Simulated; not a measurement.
## ZnSe (F-43m): the host for defect calculations

Aim: the runs on the perfect crystal ZnSe (F-43m) that a defect calculation needs first.

Main program and level: unnamed code; plane-wave PAW DFT, r2SCAN; relaxation of the host's cell and atoms; PAW set soft_1, in the first sound run; inputs show where later runs differ.

**1. The starting structure**

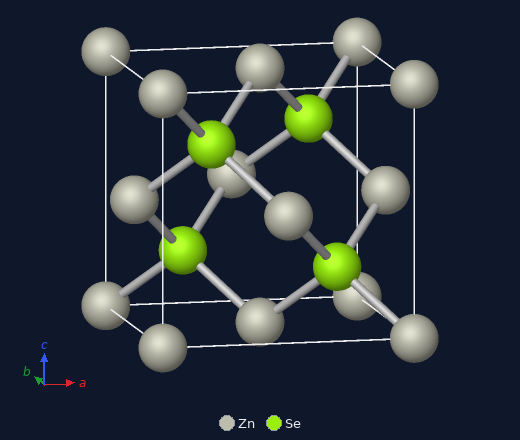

Start, viewed slightly off an axis; zinc light grey, selenium green. This picture shows the conventional cell, with its axes. Bonds to atoms that aren't drawn are left out. Some periodic images of atoms are drawn too.

**2. Host cell relaxation**

Cell and atoms are relaxed together, until forces and stress fall under their thresholds.

File cell/input.yaml:

```yaml
crystal:
  lattice:
    - [0.0, 2.8324425, 2.8324425]
    - [2.8324425, 0.0, 2.8324425]
    - [2.8324425, 2.8324425, 0.0]
  atoms:
    - { symbol: Zn, position: [0.0, 0.0, 0.0] }
    - { symbol: Se, position: [0.25, 0.25, 0.25] }
basis:
  ecutwfc: 500
  xc_grid: 2
hamiltonian:
  xc: r2scan
  pseudopotentials: { kind: paw, paw: { folder: soft_1 } }
kpoints:
  mp_grid: { grid: [9, 9, 9] }
scf:
  occupations: { method: fixed }
  max_iter: 100
relax:
  f_tol: 0.005
  max_steps: 60
  cell: {}
output:
  forces: true
  stress: true
checkpoint:
  write: "../cell.run"
  compress: false
  write_wavefunctions: false
  write_every: 100000
```

Started as:

```console
$ dft run input.yaml --threads 32 --pin off --max-ram 56524MiB --backend cuda --events-out ev --progress --plain --runs-dir out --max-vram 78GiB
```

Numbers of over 12 decimals in the logs are rounded to 6 here.

What it wrote:

```text
Engine: dft, aarch64-unknown-linux-gnu
[...]
Pseudopotential: Zn, paw, valence charge 12, recommended cutoff 500 eV (meta_gga), soft_1/Zn.paw
Pseudopotential: Se, paw, valence charge 16, recommended cutoff 500 eV (meta_gga), soft_1/Se.paw
Functional definition: r2SCAN
[...]
Crystal: 2 atoms, lattice volume = 45.448 Å³
Basis set: ecut = 500 eV, 1139 PW (Γ), exchange–correlation on 60×60×60 points (8 copies of the dense FFT grid, shifted against one another)
Bands: 18, of which v1, the nominal top of the filled ones, is band 14 counted from 1 (13 counted from 0)
[...]
Space group: F-43m (ITA 216), of the structure as read, at distance tolerance 3.6e-5 Å
k-points: 35 of 729 (time reversal used)
[...]
Functional: x = r2scan, c = r2scan; τ floored in thin density (d = 2e-4 eV/Å³)
[...]
SCF 2 converged in 5 iterations: F = -8805.515708 eV  dr2 = 1.18e-11
relax step   2: F+E_penalty+E_count = -8805.51570785 eV  Δ(F+E_penalty+E_count) = -1.277e-8 eV  max|allowed force component| = 9.772e-17 eV/Å  Δτ_max = 0.0000 Å  P = +0.038 GPa  Ω = 45.448 Å³  stress  [...]
basis re-selected at this cell: Δ(F+E_penalty+E_count) = -1.277e-8 eV, ΔP = +0.000 GPa vs the last step (what re-selecting the basis moved, of the pressure what is left beyond the Pulay correction tha [...]
SCF converged after 5 iterations
Free energy (F): -8805.515708 eV
[...]
Fermi energy:    6.245166 eV
--- Per-component energies (eV) ---
[...]
--- Forces (eV/Å), atoms counted from 1 ---
[...]
--- Stress (GPa, compression-positive) ---
        0.038405       0.000000      -0.000000
        0.000000       0.038405       0.000000
       -0.000000       0.000000       0.038405
  P = ⅓ Tr σ = 0.0384 GPa (0.384 kbar)
--- Band table (eV; the first three rows and the last of 35) ---
[...]
--- Relaxed structure (1 steps of the walk, 1 accepted, 1 SCFs on fresh bases) ---
[...]
```

It took 1.7 s on 1 × NVIDIA GB200 with 32 threads of Arm Neoverse V2, shared host; peak memory 1 GiB; 4.8 s of CPU time.

Little changed from the start: no atom moved by 0.005 Å and no cell edge by 0.1 %.

This step gave:

```yaml
pressure: 0.03840 GPa
```

**3. Dielectric tensors of the host**

The response to a uniform electric field gives the electronic dielectric tensor.

This step: plane-wave PAW DFPT, PBEsol; dielectric tensors, Born charges and zone-centre modes of the host; PAW set soft_1.

File eps/input.yaml:

```yaml
crystal:
  lattice:
    - [0.0, 2.8324425, 2.8324425]
    - [2.8324425, 0.0, 2.8324425]
    - [2.8324425, 2.8324425, 0.0]
  atoms:
    - { symbol: Zn, position: [0.0, 0.0, 0.0] }
    - { symbol: Se, position: [0.25, 0.25, 0.25] }
basis:
  ecutwfc: 420
hamiltonian:
  xc: pbesol
  pseudopotentials: { kind: paw, paw: { folder: soft_1 }, xc_functional: pbe }
kpoints:
  mp_grid: { grid: [7, 7, 7] }
scf:
  occupations: { method: fixed }
  max_iter: 100
phonons:
  method: dfpt
  dielectric: true
  rigid_motions: translations
```

What it wrote:

```text
[...]
Crystal: 2 atoms, lattice volume = 45.448 Å³
Basis set: ecut = 420 eV, 893 PW (Γ), exchange–correlation on 54×54×54 points (8 copies of the dense FFT grid, shifted against one another)
Bands: 18, of which v1, the nominal top of the filled ones, is band 14 counted from 1 (13 counted from 0)
[...]
k-points: 64 of 343 (irreducible under 4 space group operations, time reversal used)
[...]
SCF iter   1: F=—  HF=-8706.805641 eV  |F-HF|=—  |Δ(HF+E_count)|=         —  Δρ=5.98e-2  dr2=1.03e0  ethr=3.10e-3  ⟨swp⟩=4.3  Hψ=5559  notcnv=0  defer=108
[...]
k-points: 110
[...]
SCF iter   4: F=—  HF=-8706.460887 eV  |F-HF|=—  |Δ(HF+E_count)|=   1.23e-6  Δρ=2.95e-5  dr2=2.04e-7  ethr=7.10e-9
SCF iter   5: F=-8706.460887 eV  HF=-8706.460887 eV  |F-HF|=9.28e-11  |Δ(HF+E_count)|=   4.41e-8  Δρ=3.73e-6  dr2=2.87e-9  ethr=7.29e-10
SCF 1 converged in 5 iterations: F = -8706.460887 eV  dr2 = 2.87e-9
[...]
WARN: field response: ε∞ stands inside a basis, on 10×10×10 points; the force constants stand on the 7×7×7 k-mesh, whose period is 10.20 times the interband length at k = (0.0000, 0.0000, 0.0000), dir [...]
SCF converged after 10 iterations
Free energy (F): -8706.460066 eV
[...]
Fermi energy:    6.430510 eV
[...]
--- Band table (eV; the first three rows and the last of 64) ---
[...]
--- Phonons (Γ-DFPT): 2 representative perturbations + reference, on 64 of 343 k-points (Σ response iterations 11) ---
  k mesh reduced under 4 symmetry operations, with k and −k counted as one. Each operation leaves every solved perturbation unchanged. A smaller set is not considered because the run solves the response to a homogeneous field
  ASR residual: 1.175e-4 → 0.000e0 eV/Å²; symmetrization residual: 7.157e-6 eV/Å²
  ASR residual per site (eV/Å²): 5.00e-5 1.18e-4
  Γ frequencies (cm⁻¹): 0.00 0.00 0.00 202.85 202.85 202.85
  ε∞ (high-frequency dielectric tensor):
        7.476565    -0.000000    -0.000000
       -0.000000     7.476565     0.000000
       -0.000000     0.000000     7.476565
  ε⁰ (static dielectric tensor: ions relaxed, cell fixed):
       10.538462    -0.000000     0.000000
       -0.000000    10.538462     0.000000
        0.000000     0.000000    10.538462
  ε⁰ − ε∞ (ionic part):
        3.061897    -0.000000     0.000000
       -0.000000     3.061897     0.000000
        0.000000     0.000000     3.061897
  softest optical mode at Γ: 202.85 cm⁻¹; the repairs (sum rule, projections) moved no ω² at Γ by more than (0.76 cm⁻¹)²
  Born effective charges Z* (e; rows j = field, columns β = displacement):
    site 0:
         2.04020    0.00000    0.00000
        -0.00000    2.04020   -0.00000
         0.00000    0.00000    2.04020
    site 1:
        -2.04020   -0.00000   -0.00000
         0.00000   -2.04020    0.00000
        -0.00000   -0.00000   -2.04020
  Z* charge neutrality: 4.742e-4 e pre-enforcement
  solved inside a basis spanned on kpoints, on 10×10×10 k-points transformed towards the longest dipole: ε∞ is read to err by 2.0e-2, Z* by 1.7e-2 e (field_mesh: kpoints solves on kpoints); Z* is corrected for what the basis lacks
  optical modes at Γ without the LO–TO term, one row a degenerate level:
      ω (cm⁻¹)  modes    IR ((D/Å)²/amu)
        202.85      3             8.0545
  optical modes at Γ + LO–TO along q̂ = [1.0000, 0.0000, 0.0000]:
      ω (cm⁻¹)  modes    IR ((D/Å)²/amu)
        202.85      2             5.3696
        240.84      1             2.6848
  optical modes at Γ + LO–TO along q̂ = [0.0000, 1.0000, 0.0000]:
      ω (cm⁻¹)  modes    IR ((D/Å)²/amu)
        202.85      2             5.3696
        240.84      1             2.6848
  optical modes at Γ + LO–TO along q̂ = [0.0000, 0.0000, 1.0000]:
      ω (cm⁻¹)  modes    IR ((D/Å)²/amu)
        202.85      2             5.3696
        240.84      1             2.6848
[...]
```

Run time: 7.1 s. Hardware: 1 × NVIDIA GB200 with 32 threads; peak memory 1.6 GiB; 53 s of CPU time.

Electronic dielectric tensor:

```
7.48 0.00 0.00
0.00 7.48 0.00
0.00 0.00 7.48
```

Static dielectric tensor:

```
10.54  0.00  0.00
 0.00 10.54  0.00
 0.00  0.00 10.54
```

The electronic dielectric tensor is isotropic, 7.48. The static dielectric tensor is isotropic, 10.54.

**4. Primitive cell on a dense mesh**

A dense mesh gives the host's converged energy, against which the supercell's sampling is tested.

This step: plane-wave PAW DFT, r2SCAN; single point of the host's primitive cell on a dense mesh; PAW set soft_1.

File dense/input.yaml:

```yaml
crystal:
  lattice:
    - [0.0, 2.8324425, 2.8324425]
    - [2.8324425, 0.0, 2.8324425]
    - [2.8324425, 2.8324425, 0.0]
  atoms:
    - { symbol: Zn, position: [0.0, 0.0, 0.0] }
    - { symbol: Se, position: [0.25, 0.25, 0.25] }
basis:
  ecutwfc: 500
  xc_grid: 2
hamiltonian:
  xc: r2scan
  pseudopotentials: { kind: paw, paw: { folder: soft_1 } }
kpoints:
  mp_grid: { grid: [9, 9, 9] }
scf:
  occupations: { method: fermi_dirac, width: 0.01 }
  max_iter: 80
```

What it wrote:

```text
[...]
Crystal: 2 atoms, lattice volume = 45.448 Å³
Basis set: ecut = 500 eV, 1139 PW (Γ), exchange–correlation on 60×60×60 points (8 copies of the dense FFT grid, shifted against one another)
Bands: 18, of which v1, the nominal top of the filled ones, is band 14 counted from 1 (13 counted from 0)
[...]
k-points: 35 of 729 (time reversal used)
[...]
SCF iter   2: F=—  HF=-8805.594438 eV  |F-HF|=—  |Δ(HF+E_count)|=   2.46e-1  Δρ=2.33e-2  dr2=1.70e-1  dr2_τ=2.81e-3  ethr=3.10e-3  ⟨swp⟩=3.0  Hψ=1453  notcnv=0
[...]
SCF iter   7: F=—  HF=-8805.515708 eV  |F-HF|=—  |Δ(HF+E_count)|=   3.08e-6  Δρ=3.69e-5  dr2=4.46e-7  dr2_τ=1.78e-9  ethr=1.25e-8  ⟨swp⟩=2.0  Hψ=1120  notcnv=0
SCF iter   8: F=-8805.515708 eV  HF=-8805.515708 eV  |F-HF|=2.39e-8  |Δ(HF+E_count)|=   1.41e-7  Δρ=1.18e-5  dr2=3.06e-8  dr2_τ=8.36e-11  ethr=3.57e-10  ⟨swp⟩=3.0  Hψ=1750  notcnv=0
SCF 1 converged in 8 iterations: F = -8805.515708 eV  dr2 = 3.06e-8
[...]
SCF converged after 8 iterations
Free energy (F): -8805.515708 eV
[...]
Fermi energy:    7.183259 eV
[...]
```

Elapsed: 1.1 s, on 1 × NVIDIA GB200 with 32 threads; peak memory 1 GiB; 2.5 s of CPU time.

The column dr2 measures how far the density is from self-consistency, as an energy; F and HF (Harris–Foulkes) agree once it is small.

**5. Self-consistent run**

This step: plane-wave PAW DFT, r2SCAN; single point of the defect-free supercell, a test of its k-points; PAW set soft_1.

System of this step: ZnSe (F-43m). The cell holds 54 atoms: 27 Zn and 27 Se. Cell: a = 12.017 Å, b = 12.017 Å, c = 12.017 Å, α = 60.0°, β = 60.0°, γ = 60.0°.

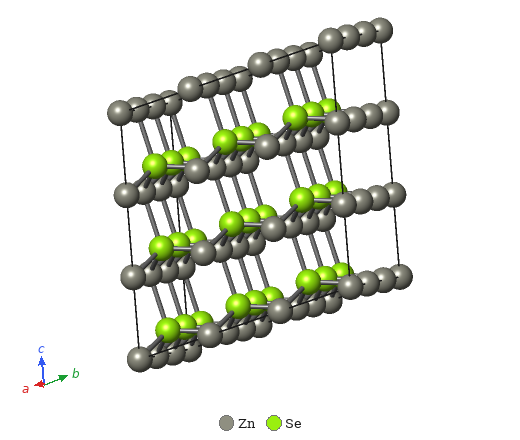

The cell of this step (zinc grey, selenium green). Bonds to atoms that aren't drawn are left out. Some periodic images of atoms are drawn too.

File pristine.sampling/input.yaml:

```yaml
crystal:
  lattice:
    - [0.0, 8.4973275, 8.4973275]
    - [8.4973275, 0.0, 8.4973275]
    - [8.4973275, 8.4973275, 0.0]
  atoms:
    - { symbol: Zn, position: [0.0, 0.0, 0.0] }
    - { symbol: Se, position: [0.0833333333, 0.0833333333, 0.0833333333] }
    - { symbol: Zn, position: [0.0, 0.0, 0.3333333333] }
    - { symbol: Se, position: [0.0833333333, 0.0833333333, 0.4166666667] }
    - { symbol: Zn, position: [0.0, 0.0, 0.6666666667] }
    - { symbol: Se, position: [0.0833333333, 0.0833333333, 0.75] }
    - { symbol: Zn, position: [0.0, 0.3333333333, 0.0] }
    - { symbol: Se, position: [0.0833333333, 0.4166666667, 0.0833333333] }
    - { symbol: Zn, position: [0.0, 0.3333333333, 0.3333333333] }
    - { symbol: Se, position: [0.0833333333, 0.4166666667, 0.4166666667] }
    - { symbol: Zn, position: [0.0, 0.3333333333, 0.6666666667] }
    - { symbol: Se, position: [0.0833333333, 0.4166666667, 0.75] }
    - { symbol: Zn, position: [0.0, 0.6666666667, 0.0] }
    - { symbol: Se, position: [0.0833333333, 0.75, 0.0833333333] }
    - { symbol: Zn, position: [0.0, 0.6666666667, 0.3333333333] }
    - { symbol: Se, position: [0.0833333333, 0.75, 0.4166666667] }
    - { symbol: Zn, position: [0.0, 0.6666666667, 0.6666666667] }
    - { symbol: Se, position: [0.0833333333, 0.75, 0.75] }
    - { symbol: Zn, position: [0.3333333333, 0.0, 0.0] }
    - { symbol: Se, position: [0.4166666667, 0.0833333333, 0.0833333333] }
    - { symbol: Zn, position: [0.3333333333, 0.0, 0.3333333333] }
    - { symbol: Se, position: [0.4166666667, 0.0833333333, 0.4166666667] }
    - { symbol: Zn, position: [0.3333333333, 0.0, 0.6666666667] }
    - { symbol: Se, position: [0.4166666667, 0.0833333333, 0.75] }
    - { symbol: Zn, position: [0.3333333333, 0.3333333333, 0.0] }
    - { symbol: Se, position: [0.4166666667, 0.4166666667, 0.0833333333] }
    - { symbol: Zn, position: [0.3333333333, 0.3333333333, 0.3333333333] }
    - { symbol: Se, position: [0.4166666667, 0.4166666667, 0.4166666667] }
    - { symbol: Zn, position: [0.3333333333, 0.3333333333, 0.6666666667] }
    - { symbol: Se, position: [0.4166666667, 0.4166666667, 0.75] }
    - { symbol: Zn, position: [0.3333333333, 0.6666666667, 0.0] }
    - { symbol: Se, position: [0.4166666667, 0.75, 0.0833333333] }
    - { symbol: Zn, position: [0.3333333333, 0.6666666667, 0.3333333333] }
    - { symbol: Se, position: [0.4166666667, 0.75, 0.4166666667] }
    - { symbol: Zn, position: [0.3333333333, 0.6666666667, 0.6666666667] }
    - { symbol: Se, position: [0.4166666667, 0.75, 0.75] }
    - { symbol: Zn, position: [0.6666666667, 0.0, 0.0] }
    - { symbol: Se, position: [0.75, 0.0833333333, 0.0833333333] }
    - { symbol: Zn, position: [0.6666666667, 0.0, 0.3333333333] }
    - { symbol: Se, position: [0.75, 0.0833333333, 0.4166666667] }
    - { symbol: Zn, position: [0.6666666667, 0.0, 0.6666666667] }
    - { symbol: Se, position: [0.75, 0.0833333333, 0.75] }
    - { symbol: Zn, position: [0.6666666667, 0.3333333333, 0.0] }
    - { symbol: Se, position: [0.75, 0.4166666667, 0.0833333333] }
    - { symbol: Zn, position: [0.6666666667, 0.3333333333, 0.3333333333] }
    - { symbol: Se, position: [0.75, 0.4166666667, 0.4166666667] }
    - { symbol: Zn, position: [0.6666666667, 0.3333333333, 0.6666666667] }
    - { symbol: Se, position: [0.75, 0.4166666667, 0.75] }
    - { symbol: Zn, position: [0.6666666667, 0.6666666667, 0.0] }
    - { symbol: Se, position: [0.75, 0.75, 0.0833333333] }
    - { symbol: Zn, position: [0.6666666667, 0.6666666667, 0.3333333333] }
    - { symbol: Se, position: [0.75, 0.75, 0.4166666667] }
    - { symbol: Zn, position: [0.6666666667, 0.6666666667, 0.6666666667] }
    - { symbol: Se, position: [0.75, 0.75, 0.75] }
basis:
  ecutwfc: 500
  xc_grid: 2
hamiltonian:
  xc: r2scan
  pseudopotentials: { kind: paw, paw: { folder: soft_1 } }
kpoints:
  mp_grid: { grid: [1, 1, 1], shift: [0.25, 0.25, 0.25] }
scf:
  occupations: { method: fermi_dirac, width: 0.01 }
  max_iter: 80
```

What it wrote:

```text
[...]
Crystal: 54 atoms, lattice volume = 1227.092 Å³
Basis set: ecut = 500 eV, 30923 PW (Γ), exchange–correlation on 180×180×180 points (8 copies of the dense FFT grid, shifted against one another)
Bands: 432, of which v1, the nominal top of the filled ones, is band 378 counted from 1 (377 counted from 0)
[...]
k-points: 1
[...]
SCF iter   2: F=—  HF=-237746.460348 eV  |F-HF|=—  |Δ(HF+E_count)|=    7.68e0  Δρ=1.97e-2  dr2=3.22e0  dr2_τ=6.29e-2  ethr=3.10e-3  ⟨swp⟩=3.0  Hψ=734  notcnv=0  defer=45
[...]
SCF iter   8: F=—  HF=-237745.694934 eV  |F-HF|=—  |Δ(HF+E_count)|=   3.96e-4  Δρ=6.04e-5  dr2=2.14e-5  dr2_τ=1.54e-7  ethr=1.68e-8  ⟨swp⟩=2.0  Hψ=765  notcnv=0  defer=45
SCF iter   9: F=-237745.694955 eV  HF=-237745.694955 eV  |F-HF|=1.75e-7  |Δ(HF+E_count)|=   2.14e-5  Δρ=6.23e-6  dr2=4.59e-7  dr2_τ=7.70e-9  ethr=1.32e-10  ⟨swp⟩=2.0  Hψ=1382  notcnv=0
SCF 1 converged in 9 iterations: F = -237745.694955 eV  dr2 = 4.59e-7
[...]
SCF converged after 9 iterations
Free energy (F): -237745.694955 eV
[...]
Fermi energy:    7.448367 eV
[...]
```

Wall time 1.8 s (1 × NVIDIA GB200 with 32 threads); peak memory 1.5 GiB; 4.2 s of CPU time.

This step gave:

| Item | Value |
| --- | --- |
| energy over dense mesh | 0.05980 eV/atom |

**6. What came out**

```yaml
primitive_cell_vectors_lengths: 4.006, 4.006, 4.006 Å
electronic_dielectric_constant: 7.48
static_dielectric_constant: 10.54
gap_on_the_k_mesh_of_the_response_run_pbesol: 1.17 eV
energy_an_atom_at_one_point_at_less_that_on_the_dense_mesh: 0.060 eV
```

What this shows: The k-mesh can miss the band edges, so this gap is an upper bound at this level. All at zero temperature.

[Logs are printed without paths, hosts, clocks, repeated set-up lines and the standing remarks that a program may print on its own settings, such as how far it seeks lower states.]

[Hosts, paths, dates, database ids (printed as entryN), source tags and the programs' standing remarks are cut or masked in the printed files.]

[Runs of the host that timed out are not shown.]

[For some hosts the program warned that the k-mesh of the response run may be too coarse for force constants and the static dielectric constant; such warnings are not always shown.]
